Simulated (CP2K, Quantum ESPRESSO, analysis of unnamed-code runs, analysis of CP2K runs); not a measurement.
# Li_F in LiF (Fm-3m): how far do the levels depend on the basis and the functional? (CP2K), part 2 of 2

We place the charge-transition levels of Li_F in LiF (Fm-3m) with atom-centred orbitals, then repeat the energies at other levels of method to see what holds. Model: a cell of 64 host atoms with 1 F taken out and 1 Li put in.

CP2K 2026.2; CP2K Gaussian and plane waves DFT, PBEsol, SR-DZVP basis, GTH potentials; charged supercells in a uniform background, point-charge correction with alignment at far sites; the defect is named by its starting site, which the atom put in leaves on relaxing, at some charges or all; energies and band edges count from a defect-free reference that was run again at each level.

So far. Step 2 (Band edges): The gap at this level is 8.50 eV.

### 3. Relaxing each charge state (continued)

Level of this step: CP2K Gaussian and plane waves DFT, PBEsol, SR-DZVP basis, GTH potentials; relaxation of all atoms of a defect supercell at fixed charge in a uniform background (CP2K).

Relaxation path (22 of 32):

```csv
step,energy less that of the first step (eV)
0,0.0000
1,-0.3454
3,-0.6043
4,-0.7602
6,-1.2967
7,-1.4559
9,-1.7046
10,-1.8134
12,-2.0331
13,-2.1276
15,-2.2677
16,-2.2952
18,-2.3438
19,-2.3618
21,-2.3837
22,-2.3935
24,-2.4014
25,-2.4046
27,-2.4079
28,-2.4093
30,-2.4108
31,-2.4118
```

The atoms that moved most (Å, the mean shift of all atoms taken out):

```csv
atom,dx,dy,dz,length
Li31,0.892,-0.852,-0.883,1.517
Li57,0.334,0.315,0.292,0.544
Li19,-0.347,0.271,-0.295,0.530
Li12,-0.308,-0.305,0.247,0.499
Li34,0.203,-0.160,-0.216,0.337
Li28,-0.036,0.152,0.026,0.159
Li25,-0.139,0.011,0.069,0.155
Li18,-0.071,0.135,-0.016,0.153
```

Neighbours of Li31 at the end:

```csv
atom,distance (Å)
F53,1.791
F46,1.793
F8,1.794
Li57,2.183
Li19,2.193
Li12,2.204
Li34,2.233
Li28,3.284
F24,3.311
Li27,3.312
F62,3.314
Li25,3.316
F61,3.339
Li50,3.343
```

Energies on the run's own zero. States near gap, by row:

```csv
spin,k,band,energy (eV),filled by count
up,0,154,-0.8799,1
up,0,155,-0.7532,1
up,0,156,-0.7476,1
up,0,157,-0.7462,1
up,0,158,4.606,1
up,0,159,8.146,0
up,0,160,8.84,0
up,0,161,8.898,0
up,0,162,9.508,0
down,0,153,-0.878,1
down,0,154,-0.8758,1
down,0,155,-0.7497,1
down,0,156,-0.7441,1
down,0,157,-0.7426,1
down,0,158,6.241,0
down,0,159,8.288,0
down,0,160,9.362,0
down,0,161,9.409,0
```

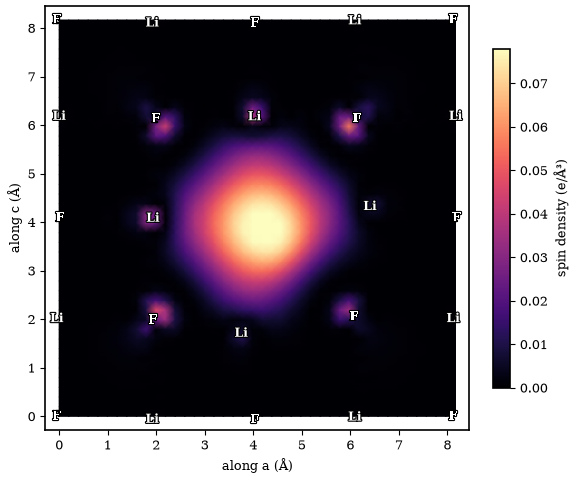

Spin density in the ac plane at fractional y = 0.498, through the centre, with atoms of Li and F within 0.45 Å of it.

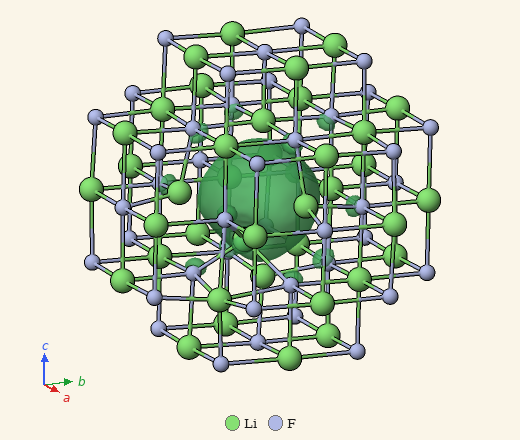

Surface of spin density = 0.018 e/Å³, which holds about 70 % of the integral of its size. Atoms within 5.5 Å of the centre are drawn.

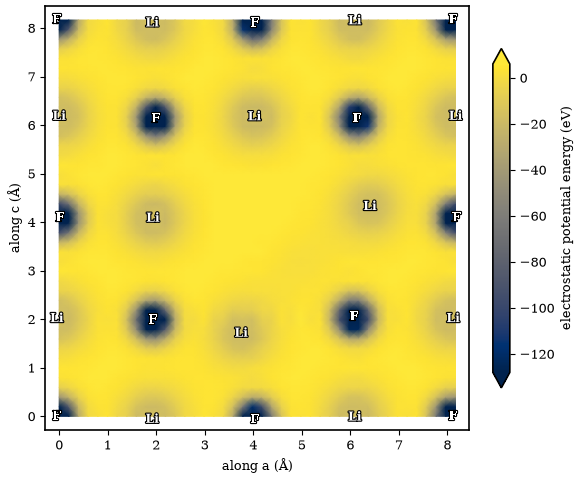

Electrostatic potential energy in the ac plane at fractional y = 0.498, through the centre, with atoms of Li and F within 0.45 Å of it. With pseudopotentials it is smooth inside the atoms' cores, unlike the true potential.

The states that were run, at the zone centre alone, on 1 thread of AMD EPYC 9R45, shared host:

```csv
charge,moment (μB),outcome,structures computed,largest displacement of a host atom from its site (Å),lowest empty less highest filled level (eV)
0,0,converged,45,0.45,2.63
+2,0,converged,55,0.63,6.47
+1,1,converged,32,0.49,1.64
```

Against the host's sites the lattice moves most at charge +2 (0.63 Å); the smallest move among the states is 0.45 Å.

At charge 0, +1 and +2 the atom put in ends up to 1.62 Å from where it was put, so the defect's name tells the start alone.

### 4. Corrections and levels

A charged cell interacts with its images and the background. The point-charge term, screened by the static dielectric constant, takes that out, and the potential far from the defect is aligned with the host's. Chemical potentials: F (F2 molecule) and Li (bcc), run alike.

By state, in eV; the first energy still holds the atoms taken out or put in:

```csv
charge,moment (μB),"energy over the host, electrons at the valence top",point-charge term,potential shift at far sites,its spread,correction
0,0,462.782,0.000,-,-,0.000
+1,1,456.349,0.266,-0.122,0.066,0.144
+2,0,450.813,1.063,-0.104,0.090,0.856
```

Potentials at atomic sites for charge +1, some of the atoms; distances and the model charge refer to the site on which the defect was built:

```csv
atom,distance from that site (Å),potential less the host's (eV),point-charge model (eV)
Li28,2.102,0.230,-0.225
F8,2.829,-0.307,-0.054
F24,2.934,-0.171,-0.038
Li42,3.544,0.069,0.038
Li18,3.612,-0.045,0.044
Li11,4.558,-0.099,0.069
Li3,4.562,0.022,0.067
F37,4.985,-0.127,0.099
F6,4.991,-0.004,0.099
F55,5.756,-0.084,0.109
Li1,6.124,0.090,0.130
```

Over the charge states the far sites scatter by a standard deviation of up to 0.09 eV about the model once its mean shift is taken off, which is the uncertainty of the alignment.

Limit set by the element alone; other compounds of these elements are not counted. Chemical potentials from the elements' reference states: F 0.00 eV, Li -5.92 eV. Formation energies (F-rich), with the Fermi level at the valence top and at the conduction bottom (gap 8.50 eV):

```csv
charge,at valence top (eV),at conduction bottom (eV),correction included (eV)
+2,3.87,20.88,0.86
+1,8.70,17.20,0.14
0,14.99,14.99,0.00
```

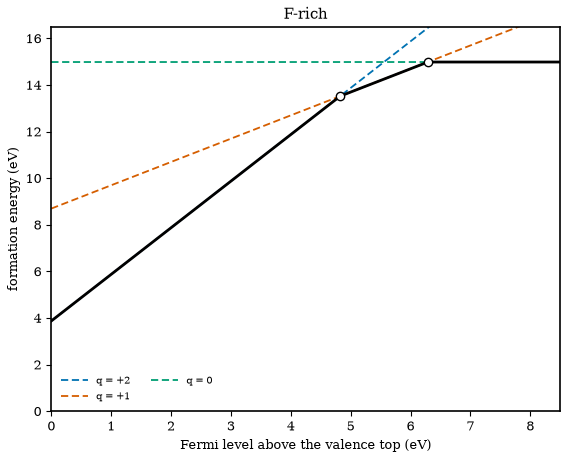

Formation energy against Fermi level; the thick line follows the lowest charge state and circles mark the transition levels.

Limit set by the element alone; other compounds of these elements are not counted. Chemical potentials from the elements' reference states: Li 0.00 eV, F -5.92 eV. Formation energies (Li-rich), with the Fermi level at the valence top and at the conduction bottom (gap 8.50 eV):

```csv
charge,at valence top (eV),at conduction bottom (eV),correction included (eV)
+2,-7.97,9.03,0.86
+1,-3.15,5.35,0.14
0,3.14,3.14,0.00
```

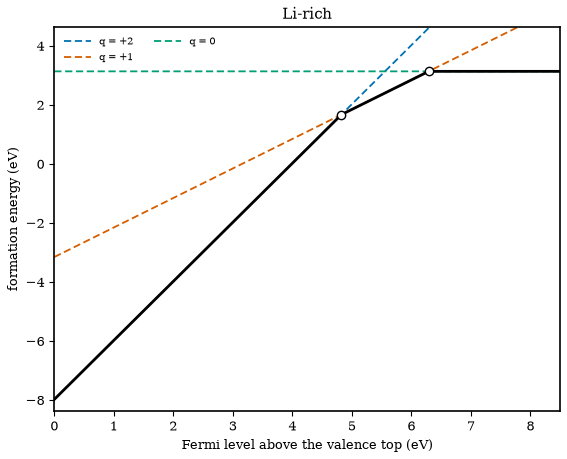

Formation energy against Fermi level; the thick line follows the lowest charge state and circles mark the transition levels.

So at this level: (+2/+1) at 4.82 eV (5.54 without the correction) and (+1/0) at 6.29 eV (6.43 without the correction), in a gap of 8.50 eV. At the zone centre alone a defect band is sampled at one point, which in cells of this size can move these levels by tenths of an eV or more.

### 5. CP2K, HSE06, UZH-DZVP, ADMM, Γ

PBEsol makes the gap too small and spreads bound carriers. HSE06 mixes in exact exchange, which the auxiliary density matrix method (ADMM) makes affordable here, with the basis and potentials made for hybrids (UZH-DZVP); a short PBE run supplies the starting orbitals and screens the integrals. The structures are kept, so only the electrons respond.

File defect.inp:

```
&GLOBAL
  PROJECT defect
  RUN_TYPE ENERGY
  PRINT_LEVEL LOW
&END GLOBAL
&FORCE_EVAL
  METHOD QS
  &DFT
    BASIS_SET_FILE_NAME BASIS_MOLOPT_UZH
    BASIS_SET_FILE_NAME BASIS_ADMM_UZH
    POTENTIAL_FILE_NAME POTENTIAL_UZH
    CHARGE 2
    &AUXILIARY_DENSITY_MATRIX_METHOD
      ADMM_TYPE ADMM2
      EXCH_CORRECTION_FUNC PBEX
    &END AUXILIARY_DENSITY_MATRIX_METHOD
    WFN_RESTART_FILE_NAME start-RESTART.wfn
    &MGRID
      CUTOFF 500
      REL_CUTOFF 45
      NGRIDS 5
    &END MGRID
    &QS
      METHOD GPW
      MIN_PAIR_LIST_RADIUS -1
      EPS_DEFAULT 1.0E-10
    &END QS
    &SCF
      SCF_GUESS RESTART
      EPS_SCF 1.0E-6
      MAX_SCF 16
      &OT ON
        MINIMIZER DIIS
        PRECONDITIONER FULL_SINGLE_INVERSE
        ENERGY_GAP 0.001
      &END OT
      &OUTER_SCF ON
        EPS_SCF 1.0E-6
        MAX_SCF 12
      &END OUTER_SCF
    &END SCF
    &XC
      &XC_FUNCTIONAL
        &HYB_GGA_XC_HSE06
        &END HYB_GGA_XC_HSE06
      &END XC_FUNCTIONAL
      &HF
        FRACTION 0.25
        &SCREENING
          EPS_SCHWARZ 1.0E-6
          SCREEN_ON_INITIAL_P T
        &END SCREENING
        &MEMORY
          MAX_MEMORY 1265
        &END MEMORY
        &INTERACTION_POTENTIAL
          POTENTIAL_TYPE SHORTRANGE
          OMEGA 0.11
        &END INTERACTION_POTENTIAL
      &END HF
    &END XC
    &PRINT
      &MULLIKEN ON
        &EACH
          QS_SCF 0
          GEO_OPT 0
          CELL_OPT 0
          MD 0
        &END EACH
        ADD_LAST NUMERIC
      &END MULLIKEN
      &MO_CUBES ON
        NHOMO 8
        NLUMO 5
        WRITE_CUBE F
        &EACH
          QS_SCF 0
          GEO_OPT 0
          CELL_OPT 0
          MD 0
        &END EACH
        ADD_LAST NUMERIC
      &END MO_CUBES
      &E_DENSITY_CUBE ON
        STRIDE 2 2 2
        &EACH
          QS_SCF 0
          GEO_OPT 0
          CELL_OPT 0
          MD 0
        &END EACH
        ADD_LAST NUMERIC
      &END E_DENSITY_CUBE
      &V_HARTREE_CUBE ON
        STRIDE 2 2 2
        &EACH
          QS_SCF 0
          GEO_OPT 0
          CELL_OPT 0
          MD 0
        &END EACH
        ADD_LAST NUMERIC
      &END V_HARTREE_CUBE
    &END PRINT
  &END DFT
  &SUBSYS
    &CELL
      A 8.1668544000 0.0000000000 0.0000000000
      B 0.0000000000 8.1668544000 0.0000000000
      C 0.0000000000 0.0000000000 8.1668544000
      PERIODIC XYZ
    &END CELL
    &COORD
      Li  -0.0116520000 -0.0014580000 -0.0064170000
      Li  0.0083860000 2.0268860000 2.0233090000
[... 9 atom lines left out ...]
      Li  1.9157370000 1.6685570000 4.3356320000
[... 12 atom lines left out ...]
      Li  -0.1567320000 4.0949470000 4.1003920000
[... 1 atom line left out ...]
      Li  2.0433250000 4.0838330000 6.2910480000
      Li  2.0318360000 6.2943100000 4.0927040000
[... 2 atom lines left out ...]
      Li  2.9350610000 3.1721010000 2.9677360000
[... 25 atom lines left out ...]
      Li  4.4489360000 4.2438610000 4.3158370000
[... 6 atom lines left out ...]
      F   6.1268980000 6.1207910000 6.1207310000
    &END COORD
    &KIND Li
      BASIS_SET DZVP-MOLOPT-PBE0-GTH-q3
      POTENTIAL GTH-PBE0-q3
      BASIS_SET AUX_FIT admm-dz-q3
    &END KIND
    &KIND F
      BASIS_SET DZVP-MOLOPT-PBE0-GTH-q7
      POTENTIAL GTH-PBE0-q7
      BASIS_SET AUX_FIT admm-dz-q7
    &END KIND
    &PRINT
      &ATOMIC_COORDINATES ON
      &END ATOMIC_COORDINATES
      &CELL ON
      &END CELL
    &END PRINT
  &END SUBSYS
  &PRINT
    &FORCES ON
    &END FORCES
  &END PRINT
&END FORCE_EVAL
```

File start.inp:

```
&GLOBAL
  PROJECT start
  RUN_TYPE ENERGY
  PRINT_LEVEL LOW
&END GLOBAL
&FORCE_EVAL
  METHOD QS
  &DFT
    BASIS_SET_FILE_NAME BASIS_MOLOPT_UZH
    BASIS_SET_FILE_NAME BASIS_ADMM_UZH
    POTENTIAL_FILE_NAME POTENTIAL_UZH
    CHARGE 2
    &MGRID
      CUTOFF 500
      REL_CUTOFF 45
      NGRIDS 5
    &END MGRID
    &QS
      METHOD GPW
      EPS_DEFAULT 1.0E-10
    &END QS
    &SCF
      SCF_GUESS ATOMIC
      EPS_SCF 1.0E-4
      MAX_SCF 16
      &OT ON
        MINIMIZER DIIS
        PRECONDITIONER FULL_ALL
        ENERGY_GAP 0.001
      &END OT
      &OUTER_SCF ON
        EPS_SCF 1.0E-4
        MAX_SCF 12
      &END OUTER_SCF
    &END SCF
    &XC
      &XC_FUNCTIONAL PBE
      &END XC_FUNCTIONAL
    &END XC
    &PRINT
      &MULLIKEN ON
        &EACH
          QS_SCF 0
          GEO_OPT 0
          CELL_OPT 0
          MD 0
        &END EACH
        ADD_LAST NUMERIC
      &END MULLIKEN
      &MO_CUBES ON
        NHOMO 8
        NLUMO 5
        WRITE_CUBE F
        &EACH
          QS_SCF 0
          GEO_OPT 0
          CELL_OPT 0
          MD 0
        &END EACH
        ADD_LAST NUMERIC
      &END MO_CUBES
    &END PRINT
  &END DFT
  &SUBSYS
    &CELL
      A 8.1668544000 0.0000000000 0.0000000000
      B 0.0000000000 8.1668544000 0.0000000000
      C 0.0000000000 0.0000000000 8.1668544000
      PERIODIC XYZ
    &END CELL
    &COORD
      Li  -0.0116520000 -0.0014580000 -0.0064170000
      Li  0.0083860000 2.0268860000 2.0233090000
[... 9 atom lines left out ...]
      Li  1.9157370000 1.6685570000 4.3356320000
[... 12 atom lines left out ...]
      Li  -0.1567320000 4.0949470000 4.1003920000
[... 1 atom line left out ...]
      Li  2.0433250000 4.0838330000 6.2910480000
      Li  2.0318360000 6.2943100000 4.0927040000
[... 2 atom lines left out ...]
      Li  2.9350610000 3.1721010000 2.9677360000
[... 25 atom lines left out ...]
      Li  4.4489360000 4.2438610000 4.3158370000
[... 6 atom lines left out ...]
      F   6.1268980000 6.1207910000 6.1207310000
    &END COORD
    &KIND Li
      BASIS_SET DZVP-MOLOPT-PBE0-GTH-q3
      POTENTIAL GTH-PBE0-q3
    &END KIND
    &KIND F
      BASIS_SET DZVP-MOLOPT-PBE0-GTH-q7
      POTENTIAL GTH-PBE0-q7
    &END KIND
    &PRINT
      &ATOMIC_COORDINATES ON
      &END ATOMIC_COORDINATES
      &CELL ON
      &END CELL
    &END PRINT
  &END SUBSYS
  &PRINT
    &FORCES ON
    &END FORCES
  &END PRINT
&END FORCE_EVAL
```

Run with:

```bash
OMP_NUM_THREADS=1 cp2k.psmp -i start.inp -o start.out
OMP_NUM_THREADS=1 cp2k.psmp -i defect.inp -o defect.out
```

Numbers of over 12 decimals in the logs are rounded to 6 here.

Log:

```text
CP2K| version string:                                       CP2K version 2026.2
 CP2K| Input file name                                                defect.inp

[...]
GLOBAL| Basis set file name                                    BASIS_MOLOPT_UZH
 GLOBAL| Potential file name                                       POTENTIAL_UZH
[...]
GLOBAL| Project name                                                     defect
 GLOBAL| Run type                                                         ENERGY
[...]
GLOBAL| Total number of message passing processes                             1
 GLOBAL| Number of threads for this process                                    1
[...]
CELL| Volume [angstrom^3]:                                           544.708859
 CELL| Vector a [angstrom]:       8.167     0.000     0.000   |a| =     8.166854
 CELL| Vector b [angstrom]:       0.000     8.167     0.000   |b| =     8.166854
 CELL| Vector c [angstrom]:       0.000     0.000     8.167   |c| =     8.166854
 CELL| Angle (b,c), alpha [degree]:                                    90.000000
 CELL| Angle (a,c), beta  [degree]:                                    90.000000
 CELL| Angle (a,b), gamma [degree]:                                    90.000000
 CELL| Numerically orthorhombic:                                             YES
 CELL| Periodicity                                                           XYZ

[...]
TOTAL NUMBERS AND MAXIMUM NUMBERS

  Total number of            - Atomic kinds:                                   2
                             - Atoms:                                         64
                             - Shell sets:                                    64
[...]
Hartree-Fock Exchange energy:                               -41.461809

  Total energy:                                             -1001.874095

  outer SCF iter =    1 RMS gradient =   0.55E-06 energy =      -1001.8740946892
  outer SCF loop converged in   1 iterations or   10 steps

 The electron density is written in Cube    file format to the file:

 defect-ELECTRON_DENSITY-1_0.cube

 !-----------------------------------------------------------------------------!
                     Mulliken Population Analysis

 #  Atom  Element  Kind  Atomic population                           Net charge
       1     Li       1          2.240358                              0.759642
       2     Li       1          2.241745                              0.758255
       3     Li       1          2.211813                              0.788187
[...]
63     F        2          7.727072                             -0.727072
      64     F        2          7.760158                             -0.760158
 # Total charge                            314.000000                  2.000000

 !-----------------------------------------------------------------------------!

  Eigenvalues of the occupied subspace spin            1
 ---------------------------------------------
      -1.72221554     -1.68574166     -1.68151104     -1.67816240
      -1.67568672     -1.67406820     -1.67038544     -1.66924921
      -1.66876483     -1.66844974     -1.66798351     -1.66697939
[...]
-0.08300003     -0.08286955     -0.07905458     -0.07894042
      -0.07869646
 Fermi Energy [eV] :   -2.141440

  Using OT eigensolver for additional unoccupied orbitals spin            1
  Lowest Eigenvalues of the unoccupied subspace spin            1
 -----------------------------------------------------
 OT| Eigensolver reached convergence in 105 iterations
       0.23179463      0.32926121      0.37018259      0.37806300
       0.37980464

 HOMO - LUMO gap [eV] :    8.448892

 ENERGY| Total FORCE_EVAL ( QS ) energy [hartree]          -1001.874095
```

By state, in eV; the first energy still holds the atoms taken out or put in:

```csv
charge,moment (μB),"energy over the host, electrons at the valence top",point-charge term,potential shift at far sites,its spread,correction
0,0,462.030,0.000,-,-,0.000
+1,1,454.091,0.266,-0.120,0.066,0.146
+2,0,447.094,1.063,-0.091,0.091,0.881
```

Against the first level the gap goes from 8.50 to 10.68 eV, and the level that moves most, (+1/0), from 6.29 to 7.79 eV; counted from the conduction bottom it moves by 0.67 eV, so it follows the conduction band more closely, by this count alone (no common zero is set between the two levels of method).

### 6. Side by side

Gap and levels in eV, each above its own valence top:

```csv
level of method,gap,(+2/+1),(+1/0),runs
"CP2K, PBEsol, SR-DZVP, Γ",8.50,4.82,6.29,relaxations
"CP2K, HSE06, UZH-DZVP, ADMM, Γ",10.68,6.26,7.79,single points
```

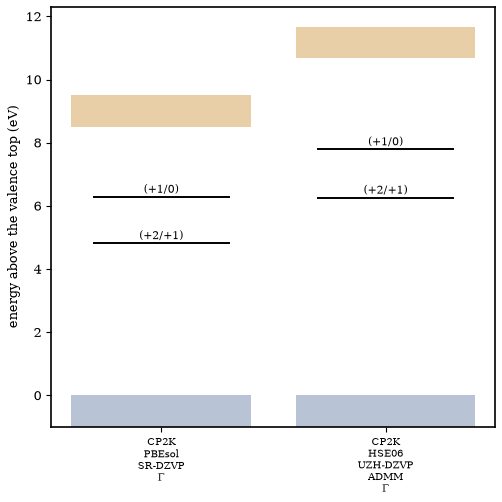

Transition levels between the valence band (below) and the conduction band (above), by level of method.

### 7. Summary of results

```yaml
gap_of_the_host_cp2k_pbesol: 8.50 eV
gap_with_hse06: 10.68 eV
level_plus_2_plus_1_cp2k_pbesol_sr_dzvp_gamma: 4.82 eV above the valence top
level_plus_1_over_0_cp2k_pbesol_sr_dzvp_gamma: 6.29 eV above the valence top
level_plus_2_plus_1_cp2k_hse06_uzh_dzvp_admm_gamma: 6.26 eV above the valence top
level_plus_1_over_0_cp2k_hse06_uzh_dzvp_admm_gamma: 7.79 eV above the valence top
```

At the level trusted most (CP2K, HSE06, UZH-DZVP, ADMM, Γ) the charge changes at 6.26 eV (+2/+1) and 7.79 eV (+1/0) above the valence top, in a gap of 10.68 eV. HSE06, with its own basis and potentials, opens the gap by 2.18 eV, and the levels move by 1.44 to 1.50 eV against the valence top; a relaxation under the hybrid, not done here, would move them further. CP2K warns that the screened exchange reaches further than half the cell and that total energies may suffer; neither this nor the small auxiliary basis was tested against a larger cell or plane waves, so the hybrid's gap and levels are rough. The formation energy turns negative for some Fermi levels (Li-rich), which would push the Fermi level away from there. Only the charges 0, +1 and +2 were placed; others may be stable too. With its standard share of exact exchange, a screened hybrid still makes the gap of so wide-gap an insulator too small, which bears on the distance of the levels from both edges. Limits: sampling at the zone centre alone can move energies of charged and open-shell states by tenths of an eV or more in cells of this size; the images are only 8.2 Å apart; where a gas molecule sets a chemical potential or the host's formation energy, its binding is uncorrected.

[Logs are printed without paths, hosts, clocks, repeated set-up lines and the standing remarks that a program may print on its own settings, such as how far it seeks lower states.]

[Hosts, paths, dates, database ids (printed as entryN), source tags and the programs' standing remarks are cut or masked in the printed files.]

[For some hosts the program warned that the k-mesh of the response run may be too coarse for force constants and the static dielectric constant; such warnings are not shown here.]

[Charge tables in the logs are Mulliken or Hirshfeld populations, whose sizes and signs can differ; where basis functions stand at a vacancy, SIESTA counts their charge against the missing atom's valence.]

[In relaxation paths of CP2K, step 0 can be the structure after the first move, since the trajectory file begins there, and the last row can be the final structure solved once more.]

[This study's Quantum ESPRESSO runs used version 7.5.]
